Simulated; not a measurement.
Molecular dynamics, with input and output: B2Cl2F4 (part 1 of 3)

- system: B2Cl2F4, SMILES F[B-]1(F)[Cl+][B-](F)(F)[Cl+]1
- method: RKS BLYP-d4/6-31G*

The geometry comes from this level: PBE0-D4/def2-TZVP. Figures and captions count atoms from 1; the log counts them from 0 in places.

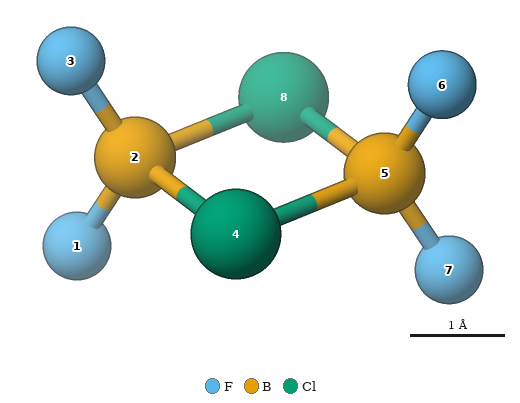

**Figure 1.** The input geometry (ball-and-stick view, seen at a tilt; atoms are numbered from 1 in the order of the input). Bond lengths as drawn: B–Cl 1.98 Å and B–F 1.32 Å.

### The input
```yaml
crystal:
  periodic: [false, false, false]
  atoms:
    - {symbol: F, position_ang: [0.600273, -2.189125, 0.468568]}
    - {symbol: B, position_ang: [0.785743, -0.891532, 0.643680]}
    - {symbol: F, position_ang: [1.742568, -0.466135, 1.451377]}
    - {symbol: Cl, position_ang: [0.930782, 0.015299, -1.114431]}
    - {symbol: B, position_ang: [-0.785776, 0.891503, -0.643675]}
    - {symbol: F, position_ang: [-0.596481, 2.188128, -0.465405]}
    - {symbol: F, position_ang: [-1.743849, 0.470896, -1.452374]}
    - {symbol: Cl, position_ang: [-0.933249, -0.019034, 1.112281]}
basis:
  gaussian: {orbitals: "6-31G*"}
hamiltonian: {xc: {name: BLYP}, dispersion: d4}
md: {timestep: 1 fs, n_steps: 50, ensemble: nvt_langevin, temperature: 1500, initial_velocities: maxwell_boltzmann, friction: 0.01, seed: 754}
```

Machine: 4 threads of Arm Neoverse V2, 23 GiB of memory available, shared host.

Launch command:
```bash
dft run in.yaml --threads 4 --pin off --events-out ev --progress --plain --max-ram 11315MiB
```

### Output
```
Functional definition: BLYP
  name "BLYP"
  cite "Becke, Phys. Rev. A 38, 3098 (1988) doi:10.1103/PhysRevA.38.3098"
  cite "Lee, Yang & Parr, Phys. Rev. B 37, 785 (1988) doi:10.1103/PhysRevB.37.785"
  parameter beta = 0.0042
  parameter a = 0.04918
  parameter b = 0.132
  parameter c = 0.2533
  parameter d = 0.349
  exchange = b88_x(beta = beta)
  correlation = lyp_c(a = a, b = b, c = c, d = d)
1240 factors; their error is unknown
mean field evaluation 1: about -37265.7709 eV, gradient 5.5e1 eV
mean field evaluation 2: about -37252.5317 eV, gradient 1.1e2 eV
mean field evaluation 4: about -37270.0482 eV, gradient 1.6e0 eV
mean field evaluation 8: about -37270.0561 eV, gradient 2.6e-2 eV
mean field evaluation 16: about -37269.9794 eV, gradient 9.8e-5 eV
mean field -37269.97935707 eV, -1369.6464788729 hartree, gradient 1.4e-5 eV, S^2 0.000000; 0 other end points of the search recorded, 0 dependent functions left out
the calculation of the forces begins
reference -37269.97961013 eV, -1369.6464881726 hartree; 40, 40 occupied and 88, 88 virtual orbitals, 1240 factors
md step     0: t =     0.00 fs  T =  1312.5 K  F+E_penalty+E_count = -37270.55084976 eV  E_kin = 1.357230 eV  (27 SCF iters)
these checks for a lower state are left out or cut short: starts, cluster_reference, orbital_swaps, neighbouring_geometries, increment
1240 factors; their error is unknown
mean field -37269.98430288 eV, -1369.6466606280 hartree, gradient 1.1e-5 eV, S^2 0.000000; 0 other end points of the search recorded, 0 dependent functions left out
the calculation of the forces begins
reference -37269.98455549 eV, -1369.6466699112 hartree; 40, 40 occupied and 88, 88 virtual orbitals, 1240 factors
md step     1: t =     1.00 fs  T =  1401.7 K  F+E_penalty+E_count = -37270.55481686 eV  E_kin = 1.449507 eV  (29 SCF iters, 3 dispersion substeps)
[... from here on the SCF iterations and repeated set-up lines of each step are left out, up to the last step ...]
md step     2: t =     2.00 fs  T =  1251.5 K  F+E_penalty+E_count = -37270.52887483 eV  E_kin = 1.294199 eV  (30 SCF iters, 3 dispersion substeps)
md step     3: t =     3.00 fs  T =  1165.2 K  F+E_penalty+E_count = -37270.48163969 eV  E_kin = 1.204913 eV  (30 SCF iters, 3 dispersion substeps)
md step     4: t =     4.00 fs  T =  1166.2 K  F+E_penalty+E_count = -37270.42129759 eV  E_kin = 1.205964 eV  (30 SCF iters, 3 dispersion substeps)
md step     5: t =     5.00 fs  T =  1124.4 K  F+E_penalty+E_count = -37270.35467430 eV  E_kin = 1.162710 eV  (30 SCF iters, 3 dispersion substeps)
md step     6: t =     6.00 fs  T =  1124.8 K  F+E_penalty+E_count = -37270.28738345 eV  E_kin = 1.163128 eV  (30 SCF iters, 3 dispersion substeps)
md step     7: t =     7.00 fs  T =   938.2 K  F+E_penalty+E_count = -37270.22165531 eV  E_kin = 0.970205 eV  (30 SCF iters, 3 dispersion substeps)
md step     8: t =     8.00 fs  T =   865.4 K  F+E_penalty+E_count = -37270.16186123 eV  E_kin = 0.894912 eV  (30 SCF iters, 3 dispersion substeps)
md step     9: t =     9.00 fs  T =   792.0 K  F+E_penalty+E_count = -37270.10659210 eV  E_kin = 0.818956 eV  (31 SCF iters, 3 dispersion substeps)
md step    10: t =    10.00 fs  T =   810.9 K  F+E_penalty+E_count = -37270.05319371 eV  E_kin = 0.838547 eV  (31 SCF iters, 3 dispersion substeps)
md step    11: t =    11.00 fs  T =   727.3 K  F+E_penalty+E_count = -37270.00261668 eV  E_kin = 0.752060 eV  (31 SCF iters, 3 dispersion substeps)
md step    12: t =    12.00 fs  T =   748.1 K  F+E_penalty+E_count = -37269.95397730 eV  E_kin = 0.773594 eV  (31 SCF iters, 3 dispersion substeps)
md step    13: t =    13.00 fs  T =   767.8 K  F+E_penalty+E_count = -37269.91179778 eV  E_kin = 0.793945 eV  (31 SCF iters, 3 dispersion substeps)
md step    14: t =    14.00 fs  T =   806.4 K  F+E_penalty+E_count = -37269.87622121 eV  E_kin = 0.833854 eV  (31 SCF iters, 3 dispersion substeps)
md step    15: t =    15.00 fs  T =   772.7 K  F+E_penalty+E_count = -37269.84147601 eV  E_kin = 0.799052 eV  (31 SCF iters, 3 dispersion substeps)
md step    16: t =    16.00 fs  T =   787.3 K  F+E_penalty+E_count = -37269.81622576 eV  E_kin = 0.814175 eV  (30 SCF iters, 3 dispersion substeps)
md step    17: t =    17.00 fs  T =   731.1 K  F+E_penalty+E_count = -37269.80164494 eV  E_kin = 0.756013 eV  (30 SCF iters, 3 dispersion substeps)
md step    18: t =    18.00 fs  T =   801.1 K  F+E_penalty+E_count = -37269.79232837 eV  E_kin = 0.828410 eV  (30 SCF iters, 3 dispersion substeps)
md step    19: t =    19.00 fs  T =   846.9 K  F+E_penalty+E_count = -37269.78037965 eV  E_kin = 0.875798 eV  (30 SCF iters, 3 dispersion substeps)
md step    20: t =    20.00 fs  T =   779.3 K  F+E_penalty+E_count = -37269.76266600 eV  E_kin = 0.805905 eV  (30 SCF iters, 3 dispersion substeps)
md step    21: t =    21.00 fs  T =   923.0 K  F+E_penalty+E_count = -37269.74187077 eV  E_kin = 0.954487 eV  (30 SCF iters, 3 dispersion substeps)
md step    22: t =    22.00 fs  T =   868.9 K  F+E_penalty+E_count = -37269.71633251 eV  E_kin = 0.898530 eV  (30 SCF iters, 3 dispersion substeps)
md step    23: t =    23.00 fs  T =   860.0 K  F+E_penalty+E_count = -37269.69079951 eV  E_kin = 0.889282 eV  (30 SCF iters, 3 dispersion substeps)
md step    24: t =    24.00 fs  T =   743.1 K  F+E_penalty+E_count = -37269.66668788 eV  E_kin = 0.768404 eV  (30 SCF iters, 3 dispersion substeps)
md step    25: t =    25.00 fs  T =   806.6 K  F+E_penalty+E_count = -37269.64568019 eV  E_kin = 0.834078 eV  (30 SCF iters, 3 dispersion substeps)
md step    26: t =    26.00 fs  T =   774.3 K  F+E_penalty+E_count = -37269.62554680 eV  E_kin = 0.800711 eV  (30 SCF iters, 3 dispersion substeps)
md step    27: t =    27.00 fs  T =   870.0 K  F+E_penalty+E_count = -37269.61472229 eV  E_kin = 0.899689 eV  (30 SCF iters, 3 dispersion substeps)
md step    28: t =    28.00 fs  T =   832.8 K  F+E_penalty+E_count = -37269.62726240 eV  E_kin = 0.861176 eV  (30 SCF iters, 3 dispersion substeps)
md step    29: t =    29.00 fs  T =   943.2 K  F+E_penalty+E_count = -37269.65971259 eV  E_kin = 0.975377 eV  (30 SCF iters, 3 dispersion substeps)
md step    30: t =    30.00 fs  T =  1199.4 K  F+E_penalty+E_count = -37269.69827074 eV  E_kin = 1.240244 eV  (30 SCF iters, 3 dispersion substeps)
md step    31: t =    31.00 fs  T =  1279.3 K  F+E_penalty+E_count = -37269.72873875 eV  E_kin = 1.322898 eV  (30 SCF iters, 3 dispersion substeps)
md step    32: t =    32.00 fs  T =  1361.5 K  F+E_penalty+E_count = -37269.76042222 eV  E_kin = 1.407900 eV  (30 SCF iters, 3 dispersion substeps)
md step    33: t =    33.00 fs  T =  1442.1 K  F+E_penalty+E_count = -37269.82049498 eV  E_kin = 1.491283 eV  (30 SCF iters, 3 dispersion substeps)
md step    34: t =    34.00 fs  T =  1528.5 K  F+E_penalty+E_count = -37269.90174049 eV  E_kin = 1.580560 eV  (30 SCF iters, 3 dispersion substeps)
md step    35: t =    35.00 fs  T =  1743.7 K  F+E_penalty+E_count = -37269.98708577 eV  E_kin = 1.803147 eV  (30 SCF iters, 3 dispersion substeps)
md step    36: t =    36.00 fs  T =  1783.7 K  F+E_penalty+E_count = -37270.06029981 eV  E_kin = 1.844504 eV  (30 SCF iters, 3 dispersion substeps)
md step    37: t =    37.00 fs  T =  1784.1 K  F+E_penalty+E_count = -37270.10524027 eV  E_kin = 1.844928 eV  (30 SCF iters, 3 dispersion substeps)
md step    38: t =    38.00 fs  T =  1719.7 K  F+E_penalty+E_count = -37270.11269443 eV  E_kin = 1.778328 eV  (29 SCF iters, 3 dispersion substeps)
md step    39: t =    39.00 fs  T =  1583.2 K  F+E_penalty+E_count = -37270.07416499 eV  E_kin = 1.637204 eV  (29 SCF iters, 3 dispersion substeps)
md step    40: t =    40.00 fs  T =  1414.4 K  F+E_penalty+E_count = -37269.98887289 eV  E_kin = 1.462629 eV  (30 SCF iters, 3 dispersion substeps)
md step    41: t =    41.00 fs  T =  1368.9 K  F+E_penalty+E_count = -37269.87159424 eV  E_kin = 1.415537 eV  (30 SCF iters, 3 dispersion substeps)
md step    42: t =    42.00 fs  T =  1228.5 K  F+E_penalty+E_count = -37269.73477559 eV  E_kin = 1.270385 eV  (30 SCF iters, 3 dispersion substeps)
md step    43: t =    43.00 fs  T =  1021.5 K  F+E_penalty+E_count = -37269.60173325 eV  E_kin = 1.056316 eV  (30 SCF iters, 3 dispersion substeps)
md step    44: t =    44.00 fs  T =   898.6 K  F+E_penalty+E_count = -37269.48923036 eV  E_kin = 0.929270 eV  (30 SCF iters, 3 dispersion substeps)
md step    45: t =    45.00 fs  T =   837.1 K  F+E_penalty+E_count = -37269.39421169 eV  E_kin = 0.865589 eV  (30 SCF iters, 3 dispersion substeps)
md step    46: t =    46.00 fs  T =   750.5 K  F+E_penalty+E_count = -37269.32423395 eV  E_kin = 0.776038 eV  (30 SCF iters, 3 dispersion substeps)
md step    47: t =    47.00 fs  T =   699.4 K  F+E_penalty+E_count = -37269.29260457 eV  E_kin = 0.723194 eV  (30 SCF iters, 3 dispersion substeps)
md step    48: t =    48.00 fs  T =   725.3 K  F+E_penalty+E_count = -37269.31775308 eV  E_kin = 0.750000 eV  (30 SCF iters, 3 dispersion substeps)
md step    49: t =    49.00 fs  T =   777.0 K  F+E_penalty+E_count = -37269.40813432 eV  E_kin = 0.803444 eV  (30 SCF iters, 3 dispersion substeps)
these checks for a lower state are left out or cut short: starts, cluster_reference, orbital_swaps, neighbouring_geometries, increment
1240 factors; their error is unknown
mean field -37268.99389284 eV, -1369.6102637304 hartree, gradient 1.0e-5 eV, S^2 0.000000; 0 other end points of the search recorded, 0 dependent functions left out
the calculation of the forces begins
reference -37268.99414893 eV, -1369.6102731417 hartree; 40, 40 occupied and 88, 88 virtual orbitals, 1240 factors
1240 factors; their error is unknown
mean field evaluation 416: about -37240.0348 eV, gradient 1.4e2 eV
mean field -37268.99389284 eV, -1369.6102637304 hartree, gradient 1.3e-5 eV, S^2 0.000000; 1 other end points of the search recorded, 0 dependent functions left out
the calculation of the forces begins
reference -37268.99414893 eV, -1369.6102731417 hartree; 40, 40 occupied and 88, 88 virtual orbitals, 1240 factors
md step    50: t =    50.00 fs  T =   912.8 K  F+E_penalty+E_count = -37269.53924102 eV  E_kin = 0.943882 eV  (29 SCF iters, 3 dispersion substeps)
```

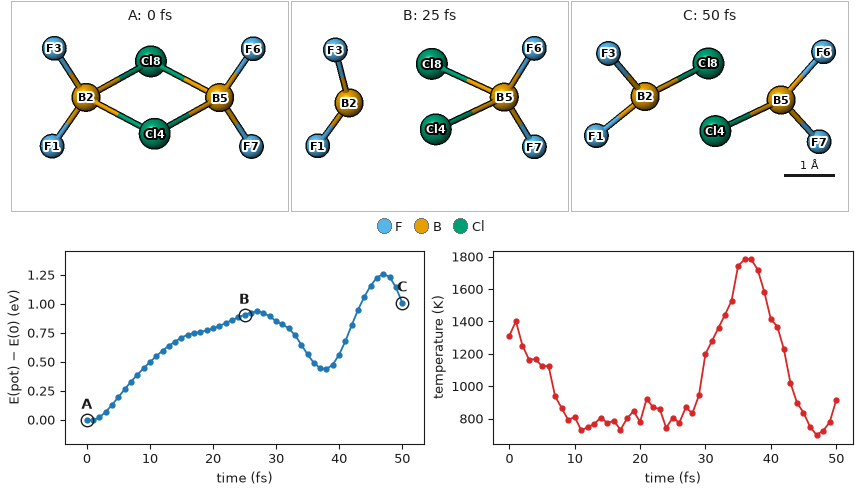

**Figure 2.** Frames of the molecular dynamics (ball-and-stick, seen at a tilt) above the curves, on which the letters mark them. The trajectory kept here has 51 frames over 50 fs. The temperature starts at 1312 K, ranges from 699 to 1784 K and averages 1165 K over the second half. The potential energy ends 1.012 eV above its first value. After an unweighted best fit of the last frame on the first, the root-mean-square displacement is 0.21 Å, and F1 has moved furthest (0.34 Å).

```
Total energy: -37269.53949712 eV, -1369.6303143178 hartree
Atom 0 at     0.815968    -2.287194     0.900804 Å, force    -1.419949     0.220446    -1.398891 eV/Å
Atom 1 at     0.681888    -0.944840     0.771923 Å, force     4.689092    -0.698964     2.867403 eV/Å
Atom 2 at     1.813193    -0.461500     1.533526 Å, force    -2.297582     0.508423    -1.173900 eV/Å
Atom 3 at     1.227166     0.128767    -1.088647 Å, force    -1.064478    -0.045456    -0.299254 eV/Å
Atom 4 at    -0.583848     0.837976    -0.918158 Å, force    -1.566722     1.582804    -1.451548 eV/Å
Atom 5 at    -0.740936     2.179949    -0.803260 Å, force     1.446160    -0.187347     1.054614 eV/Å
Atom 6 at    -1.607675     0.452865    -1.728126 Å, force     0.950146    -1.573761     0.122406 eV/Å
Atom 7 at    -0.947549    -0.162844     0.933963 Å, force    -0.736667     0.193855     0.279170 eV/Å
Dipole moment:    -0.164541    -0.031177    -0.030108 e Å
```

### Trajectory as extended XYZ (Å, eV, eV/Å), 51 frames, from step=0 to step=50
```
8
Properties=species:S:1:pos:R:3:forces:R:3 step=0 time_fs=0.0 energy=-37270.55085 temperature=1312.5
F     0.6003   -2.1891    0.4686   -0.1305  -0.7920  -0.1213
B     0.7857   -0.8915    0.6437   -0.0115   0.0136  -0.0095
F     1.7426   -0.4661    1.4514    0.5814   0.2816   0.4911
Cl    0.9308    0.0153   -1.1144    0.5636   0.0096  -0.6752
B    -0.7858    0.8915   -0.6437    0.0123  -0.0131   0.0094
F    -0.5965    2.1881   -0.4654    0.1325   0.7911   0.1231
F    -1.7438    0.4709   -1.4524   -0.5824  -0.2790  -0.4918
Cl   -0.9332   -0.0190    1.1123   -0.5653  -0.0117   0.6742
8
Properties=species:S:1:pos:R:3:forces:R:3 step=1 time_fs=1.0 energy=-37270.55482 temperature=1401.7
F     0.5993   -2.2116    0.4721    0.0519   0.1329   0.0331
B     0.7907   -0.8938    0.6504   -0.1545  -0.6053  -0.1920
F     1.7498   -0.4564    1.4510    0.4530   0.1388   0.4286
Cl    0.9283    0.0255   -1.1095    0.6190  -0.1377  -0.6437
B    -0.7959    0.8967   -0.6478    0.4002  -0.0312   0.2384
F    -0.5821    2.1885   -0.4725    0.0131   0.8594   0.1280
F    -1.7435    0.4688   -1.4507   -0.8672  -0.3095  -0.7046
Cl   -0.9387   -0.0225    1.1078   -0.5154  -0.0474   0.7122
8
Properties=species:S:1:pos:R:3:forces:R:3 step=2 time_fs=2.0 energy=-37270.52888 temperature=1251.5
F     0.5986   -2.2359    0.4754    0.2335   0.9929   0.1699
B     0.7978   -0.8966    0.6554   -0.3291  -1.1627  -0.3402
F     1.7562   -0.4469    1.4517    0.3456  -0.0019   0.3627
Cl    0.9259    0.0343   -1.1052    0.6861  -0.2762  -0.6244
B    -0.8041    0.9021   -0.6537    0.7501  -0.0329   0.4962
F    -0.5679    2.1895   -0.4783   -0.1040   0.8947   0.1103
F    -1.7434    0.4656   -1.4488   -1.1251  -0.3279  -0.9144
Cl   -0.9433   -0.0255    1.1032   -0.4572  -0.0860   0.7400
8
Properties=species:S:1:pos:R:3:forces:R:3 step=3 time_fs=3.0 energy=-37270.48164 temperature=1165.2
F     0.5974   -2.2603    0.4782    0.3928   1.7297   0.2729
B     0.8037   -0.8999    0.6578   -0.4129  -1.5810  -0.3705
F     1.7625   -0.4382    1.4531    0.1678  -0.1677   0.2263
Cl    0.9236    0.0422   -1.1019    0.7481  -0.4031  -0.6031
B    -0.8103    0.9075   -0.6600    1.0061  -0.0514   0.7109
F    -0.5554    2.1908   -0.4835   -0.2106   0.9139   0.0871
F    -1.7440    0.4612   -1.4472   -1.3064  -0.3210  -1.0700
Cl   -0.9485   -0.0289    1.0994   -0.3849  -0.1195   0.7464
8
Properties=species:S:1:pos:R:3:forces:R:3 step=4 time_fs=4.0 energy=-37270.42130 temperature=1166.2
F     0.5950   -2.2841    0.4805    0.5368   2.3273   0.3537
B     0.8096   -0.9050    0.6595   -0.4566  -1.8419  -0.3505
F     1.7684   -0.4301    1.4556   -0.0394  -0.3515   0.0592
Cl    0.9218    0.0499   -1.0995    0.8065  -0.5281  -0.5666
B    -0.8151    0.9142   -0.6650    1.1233  -0.1895   0.8154
F    -0.5434    2.1922   -0.4894   -0.2994   0.9944   0.0766
F    -1.7449    0.4561   -1.4468   -1.3696  -0.2635  -1.1264
Cl   -0.9548   -0.0320    1.0963   -0.3017  -0.1474   0.7386
```

Timing: the run behind this (8 atoms in its input) took 72 s of wall time on 4 threads of Arm Neoverse V2. The machine was shared, and the program was a development build.
